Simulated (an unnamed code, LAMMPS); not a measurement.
**What do other settings change for liquid (K,Li)2CO3 at 1000 K (186 atoms)?**

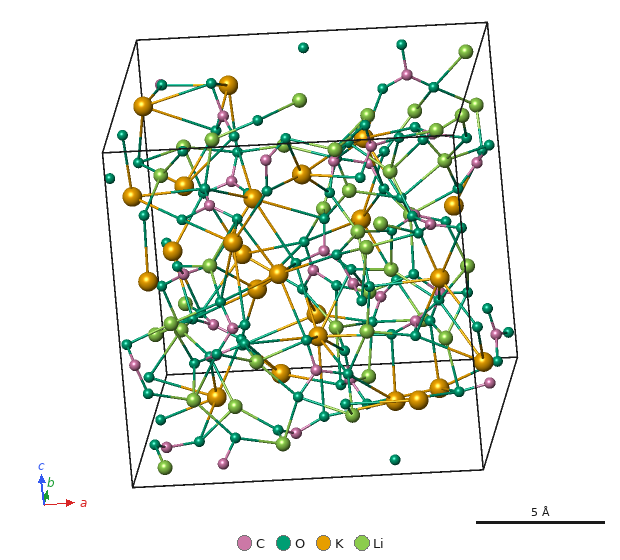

The cell (carbon pink, oxygen teal, potassium orange, lithium green). Bonds to atoms that aren't drawn are left out. Some periodic images of atoms are drawn too.

Density of this cell: 1.90 g/cm³. The cell holds 186 atoms: 31 C, 93 O, 24 K and 38 Li. Its edges and angles: a = 13.884 Å, b = 13.884 Å, c = 13.884 Å, α = 90.0°, β = 90.0°, γ = 90.0°. 24 K+, 38 Li+, 31 CO3 2- placed at random, at 1.9 g/cm³; overlaps pushed apart, then 10 ps at 1400 K with harmonic planar carbonate ions with charges +1 on C and -1 on O; Joung-Cheatham ions (J. Phys. Chem. B 112, 9020 (2008)); charges of ions scaled by 0.8. Snapshot after 20 ps at 1000 K and fixed volume. The starting density is a measured one.

Geometry: as built.

Reference run: Kohn-Sham DFT, PBE, PAW (set soft_2), plane waves (unnamed code), cutoff 420 eV, Γ point, gaussian smearing of 0.05 eV.

| Property | Result |
| --- | --- |
| r.m.s. force component | 2.302 eV/Å |
| pressure | 4.23 GPa |
| gap (highest filled to lowest empty level) | 1.542 eV |
| SCF cycles | 11 |
| time | 61 s on 8 threads of Arm Neoverse V1, shared host |

**Question.** The same geometry is run again with each of these changes. How far do the results move, and how long does each run take?
- spin polarised
- functional LDA
- cutoff 250 eV
- charge +1 (smearing 0.025 eV, spin polarised)
- support functions low
- functional r2SCAN (500 eV)

Each row is set against the plane-wave reference (Kohn-Sham DFT, PBE, PAW (set soft_2), plane waves; r.m.s. force component 2.30 eV/Å). Energies are set beside the reference only for runs with its functional, potentials and electron count. The program adds a Pulay correction for the finite basis to its stress, so pressure follows the cutoff otherwise than in a code without one. Times are for 8 threads of Arm Neoverse V1, shared host. The reference's time includes grids, which some other runs skip.

| run | Δ force, r.m.s. (meV/Å) | share of r.m.s. force (%) | Δ energy (meV/atom) | Δ pressure (GPa) | Δ gap (eV) | cycles | time | host memory (GiB) |
| --- | --- | --- | --- | --- | --- | --- | --- | --- |
| reference | - | - | - | - | - | 11 | 61 s | 4.5 |
| spin polarised § | 0.007 | 3.0e-4 | 0 | 0 | 0 | 16 | 87 s | 7.3 |
| functional LDA | 309 | 13.4 | - | -4.98 | -0.105 | 12 | 58 s | 4.3 |
| cutoff 250 eV | 282 | 12.3 | 1109 | 0.350 | 0.0166 | 12 | 34 s | 2.4 |
| charge +1 (smearing 0.025 eV, spin polarised) | 78.1 | 3.39 | - | - | - | 49 | 4.5 min | 8.0 |
| support functions low | 5.57 | 0.242 | -4.89 | -0.0213 | 0.002 | 14 | 3.6 min | 8.1 |
| functional r2SCAN (500 eV) | 228 | 9.88 | - | -2.52 | 0.431 | 11 | 2 min | 8.9 |

§ No starting moments were typed, so this run doesn't test for magnetism.

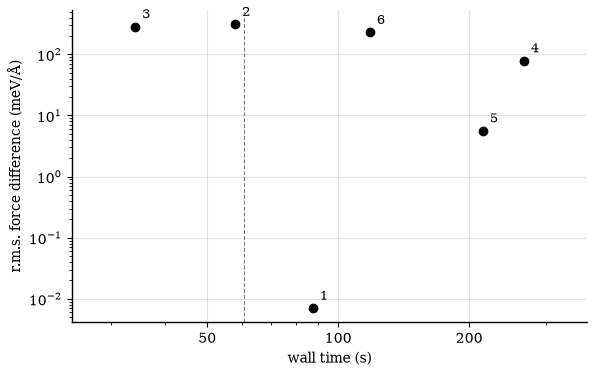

Force difference from the reference against wall time; the dashed line marks the reference's time. Points: 1 spin polarised; 2 functional LDA; 3 cutoff 250 eV; 4 charge +1 (smearing 0.025 eV, spin polarised); 5 support functions low; 6 functional r2SCAN (500 eV).

Among the changes of functional, dispersion, potentials or spin set against this reference that can be judged, functional LDA moves the forces most, by 309 meV/Å r.m.s. (13 %). Left aside, for changing more than the model or being in doubt: spin polarised (0.007 meV/Å). Among numerical settings the force difference runs from 5.6 meV/Å (support functions low) to 282 meV/Å (cutoff 250 eV). At 186 atoms the run with support functions low takes roughly 3.5 times the time of plane waves (whose run also made extra analyses, so the like-for-like ratio is larger), in 14 SCF cycles against 11. Differences between support functions and plane waves include what basis error the plane-wave run still has. 

[Hosts, paths, dates, database ids (printed as entryN), source tags and the programs' standing remarks are cut or masked in the printed files.]
